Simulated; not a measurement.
**Mg6MnC: a listed cell, distorted in several ways**

Aim: see how energy, forces, stress and gap of Mg6MnC answer to distortions that keep the symmetry, other functionals. Nothing is relaxed unless a step says so.

Computed with an electronic-structure code (DFT PBE, scalar-relativistic, plane waves, PAW, unless a step's input says otherwise).

**1. The system as given**

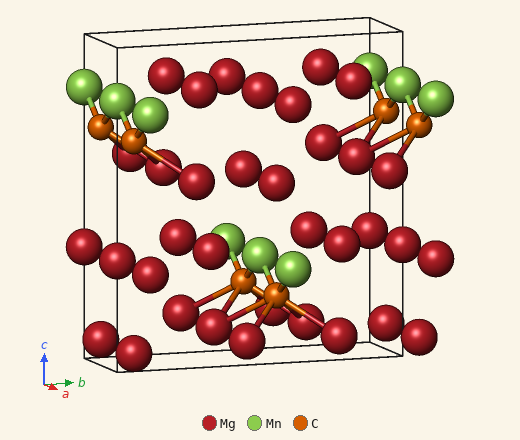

Start, viewed slightly off an axis; magnesium red, manganese green, carbon orange. 2×1×1 cells are drawn. Atoms on the faces are drawn again on the opposite ones. The cell drawn here is the conventional one.

Coordinates:

```cif
data_structure
_symmetry_space_group_name_H-M 'Amm2'
_symmetry_Int_Tables_number 38
_cell_length_a 3.0521
_cell_length_b 9.6317
_cell_length_c 10.4129
_cell_angle_alpha 90.000
_cell_angle_beta 90.000
_cell_angle_gamma 90.000
_cell_volume 306.11
loop_
_atom_site_label
_atom_site_type_symbol
_atom_site_symmetry_multiplicity
_atom_site_Wyckoff_symbol
_atom_site_fract_x
_atom_site_fract_y
_atom_site_fract_z
_atom_site_occupancy
Mg1 Mg 4 d 0.00000 0.66150 0.12275 1
Mg2 Mg 2 a 0.00000 0.50000 0.84339 1
Mg3 Mg 4 e 0.50000 0.77058 0.88060 1
Mg4 Mg 2 b 0.50000 0.50000 0.57995 1
Mn1 Mn 2 a 0.00000 0.50000 0.33598 1
C1 C 2 b 0.50000 0.50000 0.23397 1
```

The structure comes from the Materials Project (structure only).

**2. The listed cell as it stands**

input.yaml

```yaml
crystal:
  lattice:
    - [3.052102, 0.0, 0.0]
    - [0.0, 4.815839, 5.2064555]
    - [0.0, -4.815839, 5.2064555]
  atoms:
    - { symbol: Mg, position: [0.0, 0.784251, 0.461243] }
    - { symbol: Mg, position: [0.0, 0.461243, 0.784251] }
    - { symbol: Mg, position: [0.0, 0.343393, 0.343393] }
    - { symbol: Mg, position: [0.5, 0.651184, 0.110024] }
    - { symbol: Mg, position: [0.5, 0.110024, 0.651184] }
    - { symbol: Mg, position: [0.5, 0.079949, 0.079949] }
    - { symbol: Mn, position: [0.0, 0.835982, 0.835982], spin: 4.0 }
    - { symbol: C, position: [0.5, 0.733972, 0.733972] }
basis:
  ecutwfc: 420
kpoints:
  mp_grid: { grid: [12, 6, 6] }
hamiltonian:
  xc: pbe
scf:
  occupations: { method: gaussian, width: 0.1 }
output:
  forces: true
  stress: true
  eigenvalues: true
  populations: true
magnetization:
  spin_polarized: true
```

Run with:

```console
$ dft run input.yaml --threads 1 --pin off --max-ram 2560MiB --backend cpu --events-out ev --progress --plain --runs-dir out
```

The program printed, cut to the lines that bear on the results:

```text
Warning: RAYON_NUM_THREADS=1 ignored (pool sized by the plan → 1); use --threads N
[...]
Pseudopotentials: kind: paw
Pseudopotential: Mg, paw, valence charge 10, recommended cutoff 420 eV (normal), Mg.paw
Pseudopotential: Mn, paw, valence charge 15, recommended cutoff 420 eV (normal), Mn.paw
Pseudopotential: C, paw, valence charge 4, recommended cutoff 420 eV (normal), C.paw
Functional definition: PBE
[...]
Crystal: 8 atoms, lattice volume = 153.053 Å³
Basis set: ecut = 420 eV, 2959 PW (Γ), exchange–correlation on 48×96×96 points (8 copies of the dense FFT grid, shifted against one another)
Bands: 50, of which v1, the nominal top of the filled ones, is band 40 counted from 1 (39 counted from 0)
Symmetry: 4 space group operations
Space group: Amm2 (ITA 38), of the structure as read, at distance tolerance 5.3e-5 Å
Magnetic group: BNS 38.187 (UNI 285), of the structure as read, at distance tolerance 5.3e-5 Å
k-points: 91 of 432 (time reversal used)
[...]
Starting moments: Σ|m| = 4 μB on 1 of 8 sites
[...]
SCF iter   1: F=—  HF=-15691.121795 eV  |F-HF|=—  |Δ(HF+E_count)|=         —  Δρ=5.40e-2 (↑5.40e-2 ↓5.11e-2)  dr2=4.04e0  dr2_m=3.44e0  M=1.906 μB ∫|m|=2.462 μB  β_m=0.30  ethr=3.10e-3  ⟨swp⟩=9.1  Hψ=36611  notcnv=0  defer=3
[...]
spin=Collinear: Kerker preconditioning applied to the charge; magnetization (m = ρ↑ − ρ↓) channel mixes plain (no charge-response kernel on spin).
[...]
SCF converged after 15 iterations
Magnetization: 1.4515 μB (40.2258 up, 38.7742 down)
Absolute magnetization: 2.0176 μB (∫|ρ↑−ρ↓|, with the PAW one-centre terms)
Spin contamination: 0.1974 ħ² per cell (⟨S²⟩ above its minimum at these occupations)
[...]
Free energy (F): -15691.108003 eV
[...]
E sigma→0 (E₀):  -15691.098969 eV
Entropy (-TS):   -0.018069 eV (-2.259 meV/atom)
Fermi energy:    6.887214 eV
[...]
--- Forces (eV/Å), atoms counted from 1 ---
  atom   1  Mg    -0.00000000    -0.04786896     0.04274545
  atom   2  Mg    -0.00000000     0.04786896     0.04274545
  atom   3  Mg    -0.00000000     0.00000000    -0.04911855
  atom   4  Mg     0.00000000    -0.04884890    -0.03171403
  atom   5  Mg     0.00000000     0.04884890    -0.03171403
  atom   6  Mg     0.00000000     0.00000000     0.05553253
  atom   7  Mn     0.00000000    -0.00000000    -0.11627344
  atom   8  C     -0.00000000     0.00000000     0.08781598
[...]
--- Stress (GPa, compression-positive) ---
        0.545229       0.000000       0.000000
        0.000000      -0.215191      -0.000000
        0.000000      -0.000000      -0.343984
  P = ⅓ Tr σ = -0.0046 GPa (-0.046 kbar)
--- Band table (eV; the first three rows and the last of 182) ---
[...]
--- Löwdin populations: 8 sites ---
  site symbol       q [e]    m [muB]
     0     Mg      9.2051    -0.0018
     1     Mg      9.2051    -0.0018
     2     Mg      9.4227    -0.0023
     3     Mg      9.2533    -0.0141
     4     Mg      9.2533    -0.0141
     5     Mg      9.3472    -0.0285
     6     Mn     15.1717     1.6512
     7      C      5.4071    -0.1012
  spilling = 0.034612 (of n_electrons = 79.000000)
```

It took 2.2 min on 1 thread of Intel Xeon Platinum 8488C (Sapphire Rapids), shared host; peak memory 1.2 GiB.

By site:

| atom | moment in the atom's sphere (μB) | Löwdin electrons |
| --- | --- | --- |
| Mg1 | 0.00 | 9.21 |
| Mg2 | 0.00 | 9.21 |
| Mg3 | 0.00 | 9.42 |
| Mg4 | -0.01 | 9.25 |
| Mg5 | -0.01 | 9.25 |
| Mg6 | -0.03 | 9.35 |
| Mn7 | 1.33 | 15.17 |
| C8 | -0.08 | 5.41 |

The Löwdin counts miss 2.73 of the 79 electrons, which the atomic orbitals do not span, so they are no charges.

**3. Another functional, on a distorted cell: LDA**

The change: strain xx, yy, zz, yz, xz, xy = -8.0, -4.2, +2.9, +0.0, +0.0, +0.0 %; atoms moved by 0.25 Å root mean square, at most 0.49 Å.

input.yaml

```yaml
crystal:
  lattice:
    - [2.8071708145, 0.0, 0.0]
    - [0.0, 4.6147295634, 5.3574427095]
    - [0.0, -4.6147295634, 5.3574427095]
  atoms:
    - { symbol: Mg, position: [0.0, 0.8109188086, 0.4371061636] }
    - { symbol: Mg, position: [0.0, 0.4371061636, 0.8109188086] }
    - { symbol: Mg, position: [0.0, 0.3379901617, 0.3379901617] }
    - { symbol: Mg, position: [0.5, 0.6384659492, 0.0790225285] }
    - { symbol: Mg, position: [0.5, 0.0790225285, 0.6384659492] }
    - { symbol: Mg, position: [0.5, 0.069848863, 0.069848863] }
    - { symbol: Mn, position: [0.0, 0.8460646669, 0.8460646669], spin: 1.46 }
    - { symbol: C, position: [0.5, 0.7805808584, 0.7805808584] }
basis:
  ecutwfc: 420
kpoints:
  mp_grid: { grid: [12, 6, 6] }
hamiltonian:
  xc: lda
scf:
  occupations: { method: gaussian, width: 0.1 }
output:
  forces: true
  stress: true
  eigenvalues: true
  populations: true
  write_density: true
  write_potential: true
  elf: true
  volumetric_format: npy
magnetization:
  spin_polarized: true
```

Run with:

```console
$ dft run input.yaml --threads 1 --pin off --max-ram 2560MiB --backend cpu --events-out ev --progress --plain --runs-dir out
```

The program printed, cut to the lines that bear on the results:

```text
Warning: RAYON_NUM_THREADS=1 ignored (pool sized by the plan → 1); use --threads N
[...]
Pseudopotentials: kind: paw
Pseudopotential: Mg, paw, valence charge 10, recommended cutoff 420 eV (normal), Mg.paw
Pseudopotential: Mn, paw, valence charge 15, recommended cutoff 420 eV (normal), Mn.paw
Pseudopotential: C, paw, valence charge 4, recommended cutoff 420 eV (normal), C.paw
Functional definition: SPW92
[...]
Crystal: 8 atoms, lattice volume = 138.804 Å³
Basis set: ecut = 420 eV, 2731 PW (Γ)
Bands: 49, of which v1, the nominal top of the filled ones, is band 40 counted from 1 (39 counted from 0)
Symmetry: 4 space group operations
Space group: Amm2 (ITA 38), of the structure as read, at distance tolerance 5.2e-5 Å
Magnetic group: BNS 38.187 (UNI 285), of the structure as read, at distance tolerance 5.2e-5 Å
k-points: 91 of 432 (time reversal used)
[...]
Starting moments: Σ|m| = 1.46 μB on 1 of 8 sites
[...]
WARN: the starting moments were not kept: the SCF closed with an absolute magnetisation of 4.5e-6 μB, where they sum to 1.46 μB in size (1 site). That is at most 0.1 of that sum. Measured as dr2_m measures the in/out step, that magnetisation stands 7.8e-12 eV from none, at or under the [...]
Fermi energy:    7.605692 eV
[...]
--- Forces (eV/Å), atoms counted from 1 ---
  atom   1  Mg     0.00000000    -0.31272101    -0.34701009
  atom   2  Mg    -0.00000000     0.31272101    -0.34701009
  atom   3  Mg     0.00000000     0.00000000     0.10400888
  atom   4  Mg    -0.00000000    -1.26771628     0.81488481
  atom   5  Mg    -0.00000000     1.26771628     0.81488481
  atom   6  Mg     0.00000000     0.00000000     0.22985297
  atom   7  Mn     0.00000000     0.00000000     5.63969172
  atom   8  C      0.00000000     0.00000000    -6.90927477
[...]
--- Stress (GPa, compression-positive) ---
       32.563442       0.000000       0.000000
        0.000000       6.163262       0.000000
        0.000000       0.000000       3.721715
  P = ⅓ Tr σ = 14.1495 GPa (141.495 kbar)
--- Band table (eV; the first three rows and the last of 182) ---
[...]
--- Löwdin populations: 8 sites ---
  site symbol       q [e]    m [muB]
     0     Mg      9.3753    -0.0000
     1     Mg      9.3753    -0.0000
     2     Mg      9.4038     0.0000
     3     Mg      9.2262     0.0000
     4     Mg      9.2262     0.0000
     5     Mg      9.3092     0.0000
     6     Mn     15.5244    -0.0000
     7      C      4.9725     0.0000
  spilling = 0.032748 (of n_electrons = 79.000000)
```

Run time: 1.9 min. Hardware: 1 thread of Intel Xeon Platinum 8488C (Sapphire Rapids), shared host; peak memory 1.1 GiB.

By site:

| atom | Löwdin electrons |
| --- | --- |
| Mg1 | 9.38 |
| Mg2 | 9.38 |
| Mg3 | 9.40 |
| Mg4 | 9.23 |
| Mg5 | 9.23 |
| Mg6 | 9.31 |
| Mn7 | 15.52 |
| C8 | 4.97 |

The Löwdin counts miss 2.59 of the 79 electrons, which the atomic orbitals do not span, so they are no charges.

The maps below are laid out on this run's own conventional cell (a, b, c = 2.807, 9.229, 10.715 Å).

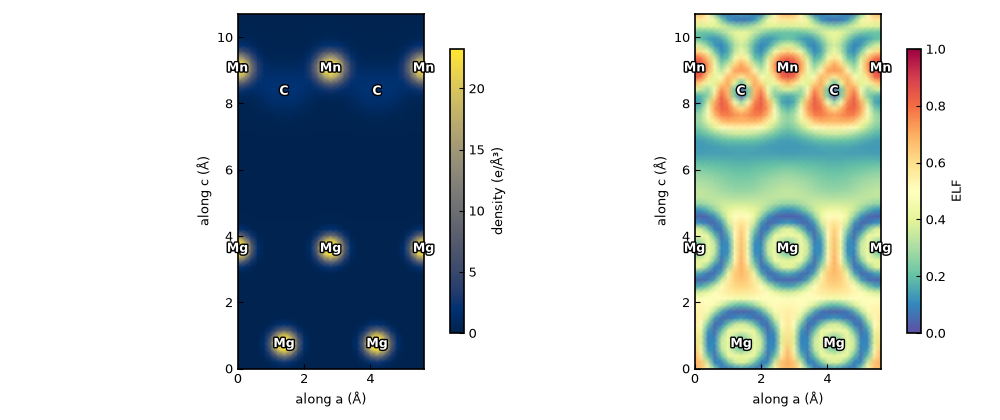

Density (left) and ELF (right) in a lattice plane of the grid's cell (edges 2.81 and 10.71 Å, at 0.000 of the third edge), which holds Mg and Mn and C. Only atoms in the plane are labelled; the density scale stops at 23.22 e/Å³. Both are smooth fields of the valence electrons: close to the nuclei they are not physical.

The highest ELF values outside the cores: 0.84 beside C, off the lines to its neighbours, 0.7 Å from C; 0.79 on the Mg–Mg line, 1.5 Å from Mg; 0.76 on the C–Mg line, 0.7 Å from C.

**4. A distortion that keeps the symmetry**

Against the listed cell: strain xx, yy, zz, yz, xz, xy = +4.6, +3.2, +2.9, +0.0, +0.0, +0.0 %; atoms moved by 0.15 Å root mean square, at most 0.30 Å.

input.yaml

```yaml
crystal:
  lattice:
    - [3.1912778512, 0.0, 0.0]
    - [0.0, 4.9711979661, 5.3571303222]
    - [0.0, -4.9711979661, 5.3571303222]
  atoms:
    - { symbol: Mg, position: [0.0, 0.7893757769, 0.463340097] }
    - { symbol: Mg, position: [0.0, 0.463340097, 0.7893757769] }
    - { symbol: Mg, position: [0.0, 0.359461545, 0.359461545] }
    - { symbol: Mg, position: [0.5, 0.6721330674, 0.1054170242] }
    - { symbol: Mg, position: [0.5, 0.1054170242, 0.6721330674] }
    - { symbol: Mg, position: [0.5, 0.0804790541, 0.0804790541] }
    - { symbol: Mn, position: [0.0, 0.8246230144, 0.8246230144], spin: 1.46 }
    - { symbol: C, position: [0.5, 0.7051684209, 0.7051684209] }
basis:
  ecutwfc: 420
kpoints:
  mp_grid: { grid: [12, 6, 6] }
hamiltonian:
  xc: pbe
scf:
  occupations: { method: gaussian, width: 0.1 }
output:
  forces: true
  stress: true
  eigenvalues: true
  populations: true
magnetization:
  spin_polarized: true
```

Run with:

```console
$ dft run input.yaml --threads 1 --pin off --max-ram 2560MiB --backend cpu --events-out ev --progress --plain --runs-dir out
```

The program printed, cut to the lines that bear on the results:

```text
Warning: RAYON_NUM_THREADS=1 ignored (pool sized by the plan → 1); use --threads N
[...]
Pseudopotentials: kind: paw
Pseudopotential: Mg, paw, valence charge 10, recommended cutoff 420 eV (normal), Mg.paw
Pseudopotential: Mn, paw, valence charge 15, recommended cutoff 420 eV (normal), Mn.paw
Pseudopotential: C, paw, valence charge 4, recommended cutoff 420 eV (normal), C.paw
Functional definition: PBE
[...]
Crystal: 8 atoms, lattice volume = 169.976 Å³
Basis set: ecut = 420 eV, 3327 PW (Γ), exchange–correlation on 48×100×100 points (8 copies of the dense FFT grid, shifted against one another)
Bands: 49, of which v1, the nominal top of the filled ones, is band 40 counted from 1 (39 counted from 0)
Symmetry: 4 space group operations
Space group: Amm2 (ITA 38), of the structure as read, at distance tolerance 5.5e-5 Å
Magnetic group: BNS 38.187 (UNI 285), of the structure as read, at distance tolerance 5.5e-5 Å
[...]
  atom   2  Mg    -0.00000000     0.14798628    -0.10268455
  atom   3  Mg     0.00000000    -0.00000000    -0.32987115
  atom   4  Mg     0.00000000    -0.35860107    -0.18324336
  atom   5  Mg     0.00000000     0.35860107    -0.18324336
  atom   6  Mg     0.00000000     0.00000000     0.23318338
  atom   7  Mn     0.00000000    -0.00000000    -1.17993697
  atom   8  C      0.00000000     0.00000000     1.84848774
[...]
--- Stress (GPa, compression-positive) ---
       -7.173273      -0.000000      -0.000000
       -0.000000      -2.813281      -0.000000
       -0.000000      -0.000000      -3.563464
  P = ⅓ Tr σ = -4.5167 GPa (-45.167 kbar)
--- Band table (eV; the first three rows and the last of 182) ---
[...]
--- Löwdin populations: 8 sites ---
  site symbol       q [e]    m [muB]
     0     Mg      9.1518    -0.0187
     1     Mg      9.1518    -0.0187
     2     Mg      9.4385    -0.0038
     3     Mg      9.2771    -0.0326
     4     Mg      9.2771    -0.0326
     5     Mg      9.3803    -0.0240
     6     Mn     15.0372     2.5211
     7      C      5.5515    -0.1311
  spilling = 0.034618 (of n_electrons = 79.000000)
```

It took 2.8 min on 1 thread of Intel Xeon Platinum 8488C (Sapphire Rapids), shared host; peak memory 1.2 GiB.

By site:

| atom | moment in the atom's sphere (μB) | Löwdin electrons |
| --- | --- | --- |
| Mg1 | 0.00 | 9.15 |
| Mg2 | 0.00 | 9.15 |
| Mg3 | 0.00 | 9.44 |
| Mg4 | -0.03 | 9.28 |
| Mg5 | -0.03 | 9.28 |
| Mg6 | -0.03 | 9.38 |
| Mn7 | 2.14 | 15.04 |
| C8 | -0.11 | 5.55 |

The Löwdin counts miss 2.73 of the 79 electrons, which the atomic orbitals do not span, so they are no charges.

**5. Summary of results**

```
step                                          case  energy (meV/atom)  pressure (GPa)  largest force (eV/Å)  gap on the mesh (eV)
                                       listed cell                  0             0.0                  0.12                  0.00
   3  another functional, on a distorted cell: LDA                n/a            14.1                  6.91                  0.00
   4          a distortion that keeps the symmetry              +81.8            -4.5                  1.85                  0.00
```

Energies are counted from the listed cell, with the smearing taken to zero. Other atoms or functionals have another zero of energy (n/a). A gap of 0.00 means none on the mesh at this level.

In words: The listed cell carries 0.0 GPa and forces up to 0.12 eV/Å at this level, so it is not this functional's equilibrium. The comparable points lie above the listed cell.
